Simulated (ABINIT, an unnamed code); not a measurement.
# A GW chain in ABINIT: SnS2 (P6_3mc)

How does a plane-wave GW calculation on SnS2 (P6_3mc) run from the first input to the gap?

Calculated with ABINIT 10.8.3; PBEsol and many-body steps on it, plane waves.

## Step 1: The starting structure

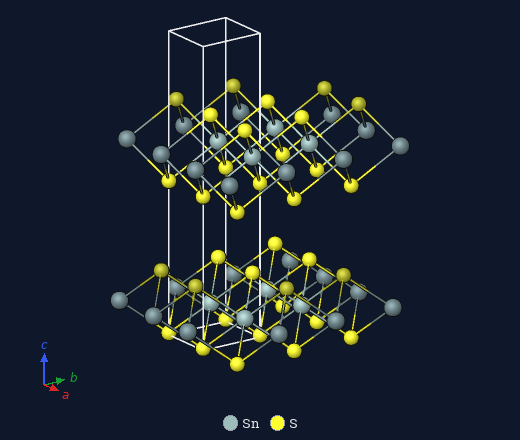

The starting structure, seen slightly off an axis (tin teal, sulfur yellow). 2×2×1 cells are drawn. Some periodic images of atoms are drawn too.

The cell and positions are those that the Materials Project relaxed with its own functionals (PBE, PBE+U or r2SCAN), kept fixed. This is not the form that SnS2 usually takes at ambient conditions.

## Step 2: Ground state

This step: ABINIT 10.8.3; DFT, PBEsol, plane waves, norm-conserving pseudopotentials.

The ground-state density comes first.

run.abi

```
acell 3*1.0 Angstrom
rprim 
  3.675846880480 -0.000000000020 0.000000000000
  -1.837923440222 3.183376778928 0.000000000000
  0.000000000000 0.000000000000 12.338948620000
ntypat 2
znucl 50 16
natom 6
typat 1 1 2 2 2 2
xred 
  0.333333333333 0.666666666667 0.625000000000
  0.666666666667 0.333333333333 0.125000000000
  0.666666666667 0.333333333333 0.743404120000
  0.333333333333 0.666666666667 0.243404120000
  0.000000000000 0.000000000000 0.006587810000
  0.000000000000 0.000000000000 0.506587810000
pp_dirpath "pseudos"
pseudos "Sn.upf, S.upf"
ecut 38
ngkpt 6 6 2
nshiftk 1
shiftk 0 0 0
kptopt 1
chksymbreak 0
nband 41
occopt 1
tolvrs 1e-10
nstep 60
prtwf 0
optforces 0
optstress 0
indata_prefix "in"
outdata_prefix "out"
tmpdata_prefix "tmp"
```

Run with:

```console
OMP_NUM_THREADS=1 mpirun -n 8 abinit run.abi > log
```

Numbers of over 12 decimals in the logs are rounded to 6 here.

The log of the run:

```text
.Version 10.8.3 of ABINIT. v10.8.2 released Aug 2026.

 Symmetries : space group P6_3 m c (#186); Bravais hP (primitive hexag.)
================================================================================
 Values of the parameters that define the memory need of the present run
     intxc =       0    ionmov =       0      iscf =       7    lmnmax =       6
     lnmax =       6     mgfft =     135  mpssoang =       3    mqgrid =    6471
     natom =       6  nloc_mem =       1    nspden =       1   nspinor =       1
    nsppol =       1      nsym =      12    n1xccc =    2501    ntypat =       2
    occopt =       1   xclevel =       2
-    mband =          41        mffmem =           1         mkmem =           2
       mpw =       10932          nfft =      216000          nkpt =          14
================================================================================
  Rough estimation (10% accuracy) of disk space for files :
================================================================================

--------------------------------------------------------------------------------
------------- Echo of variables that govern the present computation ------------
--------------------------------------------------------------------------------
 -outvars: echo values of preprocessed input variables --------
            acell      1.8897261259E+00  1.8897261259E+00  1.8897261259E+00 Bohr

      chksymbreak           0
             ecut      3.80000000E+01 Hartree
-          fftalg         312

              ixc     -116133
              kpt      0.00000000E+00  0.00000000E+00  0.00000000E+00
                       1.66666667E-01  0.00000000E+00  0.00000000E+00
                       3.33333333E-01  0.00000000E+00  0.00000000E+00
                       5.00000000E-01  0.00000000E+00  0.00000000E+00
                       1.66666667E-01  1.66666667E-01  0.00000000E+00
                       3.33333333E-01  1.66666667E-01  0.00000000E+00
                       3.33333333E-01  3.33333333E-01  0.00000000E+00
                       0.00000000E+00  0.00000000E+00  5.00000000E-01
                       1.66666667E-01  0.00000000E+00  5.00000000E-01
                       3.33333333E-01  0.00000000E+00  5.00000000E-01
                       5.00000000E-01  0.00000000E+00  5.00000000E-01
[...]
kptrlatt        6    0    0      0    6    0      0    0    2
          kptrlen      4.16780633E+01
P           mkmem           2
            natom           6
            nband          41
            ngfft          40      40     135
             nkpt          14
            nstep          60
             nsym          12
           ntypat           2
              occ      2.000000  2.000000  2.000000  2.000000  2.000000  2.000000
                       2.000000  2.000000  2.000000  2.000000  2.000000  2.000000
                       2.000000  2.000000  2.000000  2.000000  2.000000  2.000000
                       2.000000  2.000000  2.000000  2.000000  2.000000  2.000000
                       2.000000  2.000000  2.000000  2.000000  2.000000  2.000000
                       2.000000  2.000000  2.000000  2.000000  0.000000  0.000000
                       0.000000  0.000000  0.000000  0.000000  0.000000
        optforces           0
        optstress           0
            prtwf           0
            rprim      3.6758468805E+00 -2.0000000000E-11  0.0000000000E+00
[...]
spgroup         186

           tolvrs      1.00000000E-10

             xred      3.3333333333E-01  6.6666666667E-01  6.2500000000E-01
[...]
znucl       50.00000   16.00000

================================================================================

 chkinp: Checking input parameters for consistency.

================================================================================
== DATASET  1 ==================================================================
-   mpi_nproc: 8, omp_nthreads: 1 (-1 if OMP is not activated)

--- !DatasetInfo
iteration_state: {dtset: 1, }
dimensions: {natom: 6, nkpt: 14, mband: 41, nsppol: 1, nspinor: 1, nspden: 1, mpw: 10932, }
cutoff_energies: {ecut:  38.0, pawecutdg:  -1.0, }
electrons: {nelect:   6.80000000E+01, charge:   0.00000000E+00, occopt:   1.00000000E+00, tsmear:   1.00000000E-02, }

 Real(R)+Recip(G) space primitive vectors, cartesian coordinates (Bohr,Bohr^-1):
 R(1)=  6.9463439  0.0000000  0.0000000  G(1)=  0.1439606  0.0831157  0.0000000
 R(2)= -3.4731719  6.0157103  0.0000000  G(2)=  0.0000000  0.1662314  0.0000000
 R(3)=  0.0000000  0.0000000 23.3172336  G(3)=  0.0000000  0.0000000  0.0428867
 Unit cell volume ucvol=  9.7436172E+02 bohr^3
 Angles (23,13,12)=  9.00000000E+01  9.00000000E+01  1.20000000E+02 degrees

 getcut: wavevector=  0.0000  0.0000  0.0000  ngfft=  40  40 135
         ecut(hartree)=     38.000   => boxcut(ratio)=   2.07096

--- Pseudopotential description ------------------------------------------------
- Sn Generated using ONCVPSP code by D. R. Hamann
- 50.00000  22.00000  180301                  znucl, zion, pspdat
12 -116133 2 -1 1628                          pspcod,pspxc,lmax,lloc,mmax
     nproj     2     2     2
  pspatm : epsatm=   27.40034533
         --- l  ekb(1:nproj) -->
[...]
pspatm: atomic psp has been read  and splines computed

- S Generated using ONCVPSP code by D. R. Hamann
- 16.00000   6.00000  180301                  znucl, zion, pspdat
12 -116133 2 -1 1146                          pspcod,pspxc,lmax,lloc,mmax
     nproj     2     2     2
  pspatm : epsatm=    8.71840686
         --- l  ekb(1:nproj) -->
[...]
pspatm: atomic psp has been read  and splines computed

   6.09785363E+03                                ecore*ucvol(ha*bohr**3)
--------------------------------------------------------------------------------

_setup2: Arith. and geom. avg. npw (full set) are   10902.625   10902.599

================================================================================

--- !BeginCycle
iteration_state: {dtset: 1, }
solver: {iscf: 7, nstep: 60, nline: 4, wfoptalg: 0, }
tolerances: {tolvrs: 1.00E-10, }

     iter   Etot(hartree)      deltaE(h)  residm     vres2
 ETOT  1  -485.13998075525    -4.851E+02 3.395E-01 7.502E+02
 ETOT  2  -486.98357513035    -1.844E+00 8.826E-03 1.996E+02
 ETOT  3  -486.99884970382    -1.527E-02 2.383E-03 4.516E+00
 ETOT  4  -486.99906916589    -2.195E-04 1.248E-03 6.072E-01
 ETOT  5  -486.99910220981    -3.304E-05 3.779E-04 6.941E-02
 ETOT  6  -486.99910842782    -6.218E-06 2.312E-04 1.393E-02
 ETOT  7  -486.99910890100    -4.732E-07 9.402E-05 9.344E-04
 ETOT  8  -486.99910892618    -2.518E-08 1.307E-04 6.990E-05
 ETOT  9  -486.99910892911    -2.926E-09 5.097E-05 3.948E-06
 ETOT 10  -486.99910892956    -4.542E-10 8.072E-05 1.671E-07
 ETOT 11  -486.99910892956     2.160E-12 3.914E-05 2.859E-08
 ETOT 12  -486.99910892961    -4.991E-11 8.026E-05 6.997E-10
 ETOT 13  -486.99910892956     5.554E-11 3.468E-05 2.378E-11

 At SCF step   13       vres2   =  2.38E-11 < tolvrs=  1.00E-10 =>converged.

--- !ResultsGS
iteration_state: {dtset: 1, }
comment   : Summary of ground state results
lattice_vectors:
- [  6.9463439,  -0.0000000,   0.0000000, ]
- [ -3.4731719,   6.0157103,   0.0000000, ]
- [  0.0000000,   0.0000000,  23.3172336, ]
lattice_lengths: [   6.94634,    6.94634,   23.31723, ]
lattice_angles: [ 90.000,  90.000, 120.000, ] # degrees, (23, 13, 12)
lattice_volume:   9.7436172E+02
convergence: {deltae:  5.554E-11, res2:  2.378E-11, residm:  3.468E-05, diffor:  0.000E+00, }
etotal    :  -4.86999109E+02
entropy   :   0.00000000E+00
fermie    :   1.42471342E-01
cartesian_stress_tensor: null
pressure_GPa: null
xred      :
- [  3.3333E-01,   6.6667E-01,   6.2500E-01, Sn]
- [  6.6667E-01,   3.3333E-01,   1.2500E-01, Sn]
- [  6.6667E-01,   3.3333E-01,   7.4340E-01,  S]
- [  3.3333E-01,   6.6667E-01,   2.4340E-01,  S]
- [  1.8504E-17,   1.1102E-16,   6.5878E-03,  S]
- [  1.8504E-17,   1.1102E-16,   5.0659E-01,  S]
cartesian_forces: null
force_length_stats: {min: null, max: null, mean: null, }

 Integrated electronic density in atomic spheres:
 ------------------------------------------------
 Atom  Sphere_radius  Integrated_density
[...]
================================================================================

 ----iterations are completed or convergence reached----

 Mean square residual over all n,k,spin=   16.969E-08; max=  34.680E-06
 reduced coordinates (array xred) for    6 atoms
[...]
0.666666666667      0.333333333333      0.125000000000
       0.666666666667      0.333333333333      0.743404120000
       0.333333333333      0.666666666667      0.243404120000
       0.000000000000      0.000000000000      0.006587810000
       0.000000000000      0.000000000000      0.506587810000
 rms dE/dt=  0.0000E+00; max dE/dt=  0.0000E+00; dE/dt below (all hartree)
    1       0.000000000000      0.000000000000      0.000000000000
    2       0.000000000000      0.000000000000      0.000000000000
    3       0.000000000000      0.000000000000      0.000000000000
    4       0.000000000000      0.000000000000      0.000000000000
    5       0.000000000000      0.000000000000      0.000000000000
    6       0.000000000000      0.000000000000      0.000000000000

 cartesian coordinates (angstrom) at end:
    1      1.2e-11     2.122251     7.711843
    2      1.837923     1.061126     1.542369
    3      1.837923     1.061126     9.172825
    4      1.2e-11     2.122251     3.003351
    5     -0.000000     0.000000     0.081287
    6     -0.000000     0.000000     6.250761
 length scales=  1.889726125908  1.889726125908  1.889726125908 bohr
              =  1.000000000000  1.000000000000  1.000000000000 angstroms
 prteigrs : about to open file out_EIG
 Fermi (or HOMO) energy (hartree) =   0.14247   Average Vxc (hartree)=  -0.35461
 Eigenvalues (hartree) for nkpt=  14  k points:
 kpt#   1, nband= 41, wtk=  0.01389, kpt=  0.0000  0.0000  0.0000 (reduced coord)
  -4.58469   -4.58468   -2.96102   -2.96102   -2.96102   -2.96102   -2.96100   -2.96099
  -0.62017   -0.62017   -0.62016   -0.62016   -0.61874   -0.61868   -0.61771   -0.61771
  -0.61768   -0.61768   -0.35569   -0.35218   -0.29112   -0.28326   -0.05120   -0.02494
   0.08691    0.12048    0.12048    0.12277    0.12277    0.13449    0.13449    0.13720
   0.13720    0.14085    0.21281    0.24876    0.27441    0.27743    0.33553    0.33654
   0.33831
 prteigrs : prtvol=0 or 1, do not print more k-points.

--- !EnergyTerms
iteration_state     : {dtset: 1, }
comment             : Components of total free energy in Hartree
kinetic             :  1.69557341405106E+02
hartree             :  2.11718908002495E+02
xc                  : -6.62548983228868E+01
Ewald energy        : -2.09776794022046E+02
psp_core            :  6.25830581646018E+00
local_psp           : -5.91935212076141E+02
non_local_psp       : -6.56675973254294E+00
total_energy        : -4.86999108929556E+02
total_energy_eV     : -1.32519208545307E+04
band_energy         : -6.73226195783484E+01

== END DATASET(S) ==============================================================
================================================================================

 -outvars: echo values of variables after computation  --------
           etotal     -4.8699910893E+02
            nband          41
             nkpt          14
          spgroup         186
 [... the other variables as echoed above ...]

 Calculation completed.
```

Wall time 98 s (8 MPI ranks of Arm Neoverse N1, shared host); peak memory 0.96 GiB.

Numbers from this step:

```yaml
total_energy: -13251.9209 eV
gap: 1.332 eV
k_of_the_valence_top: 0.1667, 0.1667, 0
k_of_the_conduction_bottom: 0.5, 0, 0
least_direct_gap: 1.545 eV
```

The gap is indirect, with the least direct gap 0.21 eV higher.

[end of part 1 of 3]

[Paths, hosts, dates, memory and timing lines, banners, echoed tables and standing remarks are left out of the program output.]

[Logs are printed without paths, hosts, clocks, repeated set-up lines and the standing remarks that a program may print on its own settings, such as how far it seeks lower states.]

[Runs of the session that timed out or met a known fault of the program may be left out.]

[Hosts, paths, dates, database ids (printed as entryN), source tags and the programs' standing remarks are cut or masked in the printed files.]

[G0W0 gaps are taken among the corrected bands and points alone; a level outside them can change the order at an edge.]

[Where the unnamed code stands beside ABINIT at settings called matched, ABINIT's density can come from a denser mesh and the files from another edition; pairs whose starting gaps differed by over 0.03 eV were left out, so agreement reads better than it is.]
